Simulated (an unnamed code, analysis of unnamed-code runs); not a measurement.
# V_Cl in SrCl2 (Fm-3m): charge-transition levels and formation energies

Aim: at which Fermi levels does V_Cl in SrCl2 (Fm-3m) change its charge? The model is a cell of 48 host atoms with 1 Cl taken out.

Program: the unnamed code. Level of theory: place-levels on r2SCAN runs: charge-transition levels and formation energies with image-charge correction and potential alignment at the atomic sites. Results are calculated unless marked as measured.

### Step 1. The starting structure

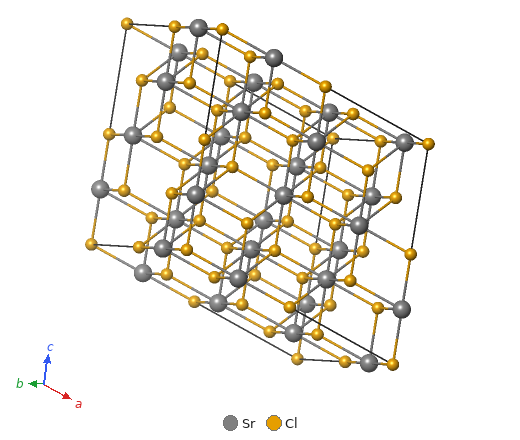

Start, viewed slightly off an axis; strontium grey, chlorine orange. Some periodic images of atoms are drawn too.

The cell holds 47 atoms: 16 Sr and 31 Cl. Its edges and angles: a = 12.115 Å, b = 12.115 Å, c = 12.115 Å, α = 109.5°, β = 109.5°, γ = 109.5°. It derives from SrCl2 (space group Fm-3m). Nearest the centre at fractional (0.500, 0.500, 0.250): Sr11 at 3.03 Å, Sr16 at 3.03 Å, Sr10 at 3.03 Å, Sr7 at 3.03 Å, Cl47 at 3.50 Å, Cl43 at 3.50 Å, Cl46 at 3.50 Å, Cl37 at 3.50 Å.

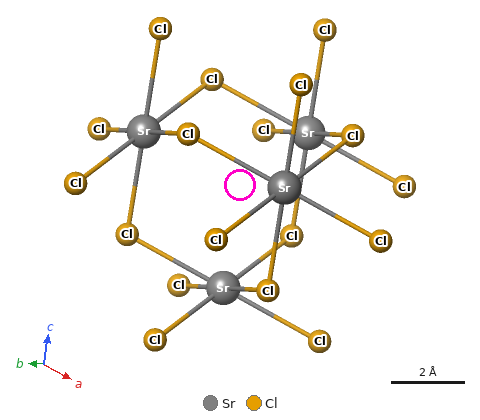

The atoms within 5 Å of the centre. A ring marks the centre wherever it is empty.

The host's dielectric constants go in as inputs: 3.02 for the electrons alone, 7.80 with the ions, from a response run on this crystal (DFPT, PBEsol) at that run's own cell.

The cell's shortest repeat is 12.1 Å.

### Step 2. The runs of each charge state

Levels follow from differences of total energies between charge states, each relaxed by itself.

Random displacements of about 0.05 Å break the site symmetry at the start, so that the relaxation can reach a distorted minimum if there is one. Forces are taken at the zone centre alone. The cell holds 1 electron fewer than the neutral one, with a uniform background that keeps it neutral on the whole.

The sampling was tested on the host first: at the k-points planned (1x1x1 Gamma-centred) its energy lies 0.004 eV an atom from the dense-mesh value, under the bound of 0.02 eV set for this test; that bounds the host's error, not the defect's.

One of the inputs; charge, spin and start change from state to state.

File qp1.relax_smeared/input.yaml:

```yaml
crystal:
  lattice:
    - [-6.99445456, 6.99445456, 6.99445456]
    - [6.99445456, -6.99445456, 6.99445456]
    - [6.99445456, 6.99445456, -6.99445456]
  atoms:
    - { symbol: Sr, position: [0.0, 0.0, 0.0] }
    - { symbol: Sr, position: [0.0, 0.25, 0.75] }
    - { symbol: Sr, position: [0.0, 0.5, 0.5] }
[... 4 atom lines left out ...]
    - { symbol: Sr, position: [0.25, 0.75, 0.0] }
[... 2 atom lines left out ...]
    - { symbol: Sr, position: [0.5, 0.5, 0.0] }
    - { symbol: Sr, position: [0.5, 0.75, 0.75] }
[... 4 atom lines left out ...]
    - { symbol: Cl, position: [0.0, 0.0, 0.25] }
[... 4 atom lines left out ...]
    - { symbol: Cl, position: [0.25, 0.25, 0.75] }
    - { symbol: Cl, position: [0.25, 0.5, 0.5] }
    - { symbol: Cl, position: [0.25, 0.75, 0.25] }
    - { symbol: Cl, position: [0.5, 0.0, 0.75] }
[... 1 atom line left out ...]
    - { symbol: Cl, position: [0.5, 0.5, 0.25] }
    - { symbol: Cl, position: [0.5, 0.75, 0.0] }
    - { symbol: Cl, position: [0.75, 0.0, 0.5] }
    - { symbol: Cl, position: [0.75, 0.25, 0.25] }
    - { symbol: Cl, position: [0.75, 0.5, 0.0] }
    - { symbol: Cl, position: [0.75, 0.75, 0.75] }
[... 5 atom lines left out ...]
    - { symbol: Cl, position: [0.25, 0.25, 0.25] }
    - { symbol: Cl, position: [0.25, 0.5, 0.0] }
[... 2 atom lines left out ...]
    - { symbol: Cl, position: [0.5, 0.25, 0.0] }
[... 1 atom line left out ...]
    - { symbol: Cl, position: [0.5, 0.75, 0.5] }
[... 2 atom lines left out ...]
    - { symbol: Cl, position: [0.75, 0.5, 0.5] }
    - { symbol: Cl, position: [0.75, 0.75, 0.25] }
  supercell: [1, 1, 1]
  defects: [{ vacancy: 26 }]
total_charge: 1
basis:
  ecutwfc: 500
  xc_grid: 2
hamiltonian:
  xc: r2scan
kpoints:
  mp_grid: { grid: [1, 1, 1] }
scf:
  occupations: { method: fermi_dirac, width: 0.01 }
  max_iter: 60
output:
  forces: true
  charged_corrections: { epsilon: 3.02, static_epsilon: 7.8 }
relax:
  f_tol: 0.01
  max_steps: 80
  random_displacement: { amplitude: 0.05, seed: 7 }
checkpoint:
  write: "../qp1.relax_smeared.run"
  compress: false
  write_wavefunctions: true
  write_every: 100000
```

Command:

```bash
dft run input.yaml --threads 4 --pin off --max-ram 7536MiB --backend cpu --events-out ev --progress --plain --runs-dir out
```

The run of this state that the levels use, under r2SCAN:

File qp1.point/input.yaml:

```yaml
crystal:
  checkpoint: "../qp1.relax_smeared.run"
  host: checkpoint
total_charge: 1
basis:
  ecutwfc: 500
  xc_grid: 2
hamiltonian:
  xc: r2scan
kpoints:
  mp_grid: { grid: [1, 1, 1] }
scf:
  occupations: { method: fermi_dirac, width: 0.01 }
  max_iter: 60
output:
  forces: true
  eigenvalues: true
  charged_corrections:
    epsilon: 3.02
    static_epsilon: 7.8
    defect_position: [0.5, 0.5, 0.25]
  eigenstates: { localisation: true }
  populations: true
  band_densities: [{ bands: [v1, v1] }, { bands: [c1, c1] }]
  write_density: true
  write_potential: true
  volumetric_format: npy
checkpoint:
  read: "../qp1.relax_smeared.run"
  write: "../qp1.point.run"
  compress: false
  write_wavefunctions: false
  write_every: 100000
```

Relaxations under r2SCAN at the zone centre alone; times on 4 threads of AMD EPYC 9R45, shared host:

```csv
charge,moment (μB),occupations,outcome,steps,largest displacement against the far atoms (Å),time
+1,0,fermi-dirac,converged,5,0.29,22 s
0,1,fermi-dirac,converged,4,0.06,44 s
```

Single points under r2SCAN at the zone centre alone; times on 4 threads of AMD EPYC 9R45, shared host:

```csv
charge,moment (μB),occupations,outcome,time
+1,0,fermi-dirac,converged,3.7 s
0,1,fermi-dirac,converged,11 s
```

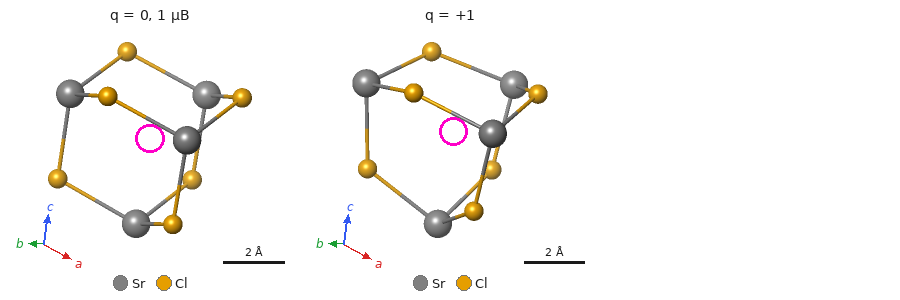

The structures near the centre after relaxation with r2SCAN, by charge. A ring marks the centre wherever it is empty.

Distances (Å) from the ideal centre to the nearest atoms after relaxation with r2SCAN:

```csv
charge,moment (μB),1.,2.,3.,4.,5.,6.
0,1,Sr 3.02,Sr 3.02,Sr 3.03,Sr 3.03,Cl 3.44,Cl 3.44
+1,0,Cl 3.20,Cl 3.21,Cl 3.21,Cl 3.21,Cl 3.21,Cl 3.22
```

### Step 3. place-levels, r2SCAN

A charged cell interacts with its images and the background, and its potential has another zero than the host's. place-levels removes the first by a point-charge model, screened by the static dielectric constant since the ions have relaxed around the charge, and the second by comparing potentials at atoms far from the defect.

The host is a run of the defect-free crystal in the same cutoffs, grids and k-points, so that basis and sampling errors cancel in part in the differences. Its band edges come from a run of the primitive cell that searches the zone for them. Chemical potentials are energies per atom of Cl (Cl2 molecule), run with the same functional and cutoff.

File levels.point.yaml:

```yaml
host:
  run: host.point.run
  levels_from: { run: edges.point.run }
states: [qp1.point.run, q0_M1.point.run]
geometry_from:
  qp1.point.run: qp1.relax_smeared.run
  q0_M1.point.run: q0_M1.relax_smeared.run
chemical_potentials:
  Cl:
    energy: -1083.517615
    dataset: "<sha256 of the dataset>"
epsilon: 3.02
static_epsilon: 7.8
vertical:
  - { from: qp1.point.run, to: qp1.point_neutral.run }
```

Command:

```bash
dft place-levels levels.point.yaml -- --threads 4 --pin off --max-ram 7536MiB
```

Numbers of over 12 decimals in the logs are rounded to 6 here.

Output:

```text
[... repeated set-up lines and file paths are left out, and long positions are rounded to six places ...]
(+1/0) 4.813 eV above the valence edge, 1.126 eV under the conduction edge
formation energy of charge +1: -0.053 eV with the Fermi level at the valence edge
formation energy of charge 0: +4.760 eV with the Fermi level at the valence edge
vertical +1 to 0: no energy, since no alignment is typed
  the change from vertical[0].from (qp1.point.run) to vertical[0].to (qp1.point_neutral.run): by its potential at epsilon 3.02 it stands at 0.499 0.500 0.250, with an rms radius of about 3.5 Å (2.0 2.0 2.0 Å across the planes of the cell's vectors); [...]
  edges by r2scan of host.levels_from (edges.point.run), its mesh sampled to repeats of 34.62 Å (the valence edge -0.006 eV and the conduction edge -0.005 eV from those of the host's own run), gap 5.939 eV; the host is sampled to repeats of 12.11 Å
  the defect's cells are sampled to repeats of 12.11 Å, like sampling
  charge +1: -90610.4580 eV with its correction of +0.033 eV, at epsilon 7.8, aligned at sites: -0.2070 eV, mean over 13 atomic sites at or beyond 6.06 Å from the defect at [0.5000, 0.5000, 0.2500], with +0.000000 for the charge's moments and without [...]
  charge 0: +0.000 eV for its dipole among its images, +0.000 omitted
  of states[0] (qp1.point.run): it parts from the run at its places by a charge that spreads by about 2 Å along one vector (1.7 Å or more is wide), by its potential at epsilon 3.02, taken for that of held ions (one typed too small widens it), where the cell [...]
  of states[1] (q0_M1.point.run): its only k-point is the zone centre, where a defect's energies can be off by tenths of an eV or more: see "From the zone centre to a mesh" in the quickstart; stability_check_not_made
  of vertical[0].from (qp1.point.run): its only k-point is the zone centre, where a defect's energies can be off by tenths of an eV or more: see "From the zone centre to a mesh" in the quickstart; [...]
  of vertical[0].to (qp1.point_neutral.run): its only k-point is the zone centre, where a defect's energies can be off by tenths of an eV or more: see "From the zone centre to a mesh" in the quickstart; stability_check_not_made
```

Elapsed: 0.14 s, on 4 threads of AMD EPYC 9R45, shared host.

Levels between the charges placed, in eV above the valence top:

```csv
,gap (eV),(+1/0)
r2SCAN,5.94,4.81
```

Corrections by state:

```csv
charge,moment (μB),image terms and alignment (eV),band filling (eV),ε used,"over the lowest of its charge, as the program ranks them, band filling apart (eV)"
+1,0.0,0.033,-,7.80,0.000
0,1.0,0.000,-,-,0.000
```

The charged structures listed were also run neutral, and place-levels reads from each pair, by the potential or the spins, how wide the charge is by which they differ; that can be the carrier of either run.

```csv
charge,rms radius (Å),spread where it is widest against the cell (Å),wide from (Å),reading
+1,3.5,2.02,1.71,wide
```

The neutral runs of these pairs need not share the spin of the lowest neutral state, and very wide values only mean spread over the cell.

From the program's caveats on the states, each cut to its opening words:

- charge +1: it parts from the run at its places by a charge that spreads by about 2 Å along one vector (1.7 Å or more is wide), by its potential at epsilon 3.02, taken for [...]
- charge +1, 0 (1 μB): its only k-point is the zone centre, where a defect's energies can be off by tenths of an eV or more
- charge +1: its alignment with the host at atomic sites is doubtful: the mean over the far sites moves by -0.2966 eV from their farther parts to their nearer, more than [...]
- charge 0 (1 μB): flagged: stability check not made

The host's formation energy from the elements is -2.851 eV per atom; it sets how far the chemical potentials can move.

Limit set by the element alone; other compounds of these elements are not counted. Chemical potentials from the elements' reference states: Cl 0.00 eV, Sr -8.55 eV. Formation energy by charge state (Cl-rich; gap 5.94 eV):

```csv
charge,at valence top (eV),at conduction bottom (eV),correction included (eV)
+1,-0.05,5.89,0.03
0,4.76,4.76,0.00
```

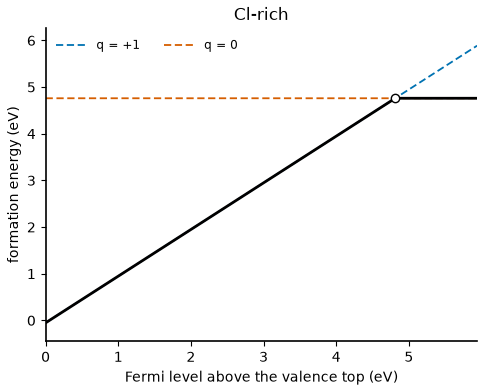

Formation energy against Fermi level; the thick line follows the lowest charge state and circles mark the transition levels.

Limit set by the element alone; other compounds of these elements are not counted. Chemical potentials from the elements' reference states: Sr 0.00 eV, Cl -4.28 eV. Formation energies (Sr-rich), with the Fermi level at the valence top and at the conduction bottom (gap 5.94 eV):

```csv
charge,at valence top (eV),at conduction bottom (eV),correction included (eV)
+1,-4.33,1.61,0.03
0,0.48,0.48,0.00
```

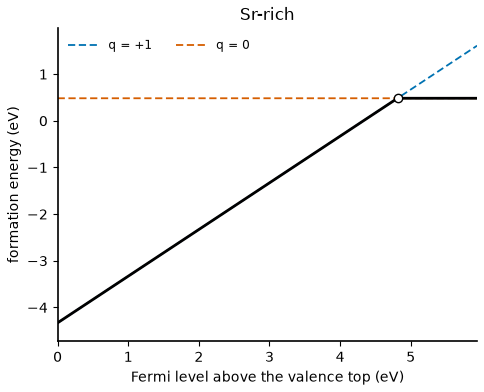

Formation energy against Fermi level; the thick line follows the lowest charge state and circles mark the transition levels.

### Step 4. What came out

```yaml
gap_of_the_host: 5.94 eV (r2SCAN)
level_plus_1_over_0: 4.81 eV above the valence top
lowest_of_the_charges_placed_just_above_the_valence_top_0p02_ev: +1
lowest_of_the_charges_placed_just_below_the_conduction_bottom_0p02_ev: 0
lowest_formation_energy_at_mid_gap_of_the_charges_run_cl_rich: 2.92 eV
lowest_formation_energy_at_mid_gap_of_the_charges_run_sr_rich: -1.36 eV
```

What this shows: Of the charges placed (0 and +1), the lowest changes at 4.81 eV (+1/0) above the valence top, in a gap of 5.94 eV. Charges above +1 and below 0 were not placed, so these runs say nothing of levels that involve them. States placed: +1 at 0 μB; 0 at 1 μB. Other spin states or structures, where not listed, weren't placed. The program doubts the alignment of potentials for at least one state, a sign that the cell is small. Limits: sampling at the zone centre alone can move energies of charged and open-shell states by tenths of an eV or more in cells of this size; r2SCAN makes the gap too small and tends to spread out bound carriers; where a gas molecule sets a chemical potential or the host's formation energy, its binding is uncorrected.

[Logs are printed without paths, hosts, clocks, repeated set-up lines and the standing remarks that a program may print on its own settings, such as how far it seeks lower states.]

[Hosts, paths, dates, database ids (printed as entryN), source tags and the programs' standing remarks are cut or masked in the printed files.]

[Where a table of states has a column of steps, it counts the stored structures, which are thinned; the runs took as many ionic steps or more.]

[A defect's name tells the site on which it was built; relaxed atoms can leave that site.]

[For some hosts the program warned that the k-mesh of the response run may be too coarse for force constants and the static dielectric constant; such warnings are not shown here.]
